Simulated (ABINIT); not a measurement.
# Neighbours in Ag₂O, shell by shell

Ag₂O (space group Pn3̄m, No. 224), with a = 4.641 Å. Cell and atoms were relaxed with LDA in ABINIT.

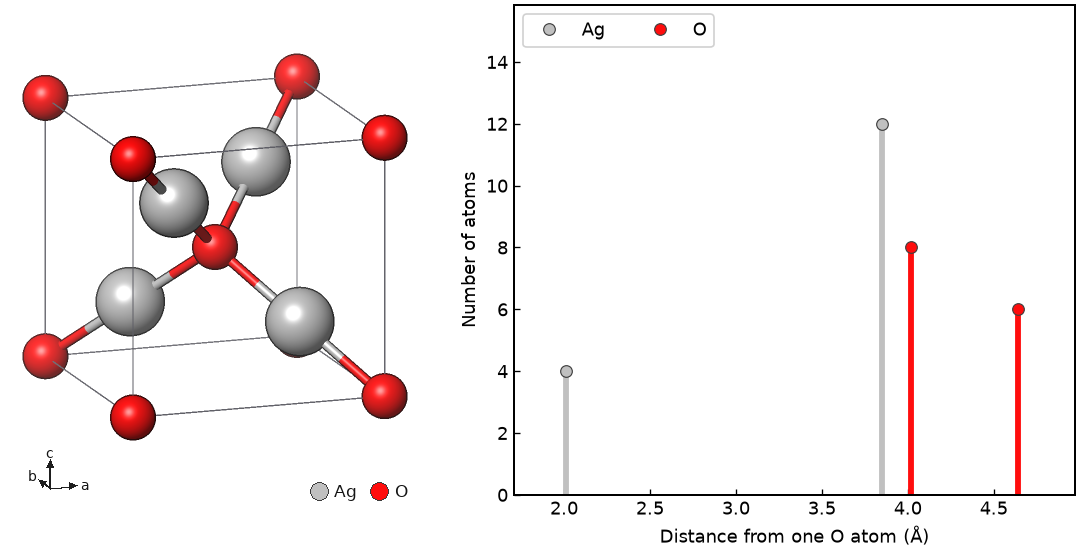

Counting outward from one O, the atoms come in shells: 4 Ag at 2.01 Å, 12 Ag at 3.85 Å, 8 O at 4.02 Å and 6 O at 4.64 Å. A pair distribution function has its peaks at these distances, each broadened by the atoms' motion. The nearest other O atoms lie 4.02 Å away, 2.00 times as far as the first shell.

| distance (Å) | element | atoms |
| --- | --- | --- |
| 2.010 | Ag | 4 |
| 3.848 | Ag | 12 |
| 4.019 | O | 8 |
| 4.641 | O | 6 |

The run (ABINIT, relax cell and atoms, LDA, Ag2O, 6 atoms, k-mesh 6×6×6, cutoff 544.2 eV) took 8 min on 8 MPI ranks of Intel Xeon at 2.50GHz (Skylake/Cascade Lake), shared host.
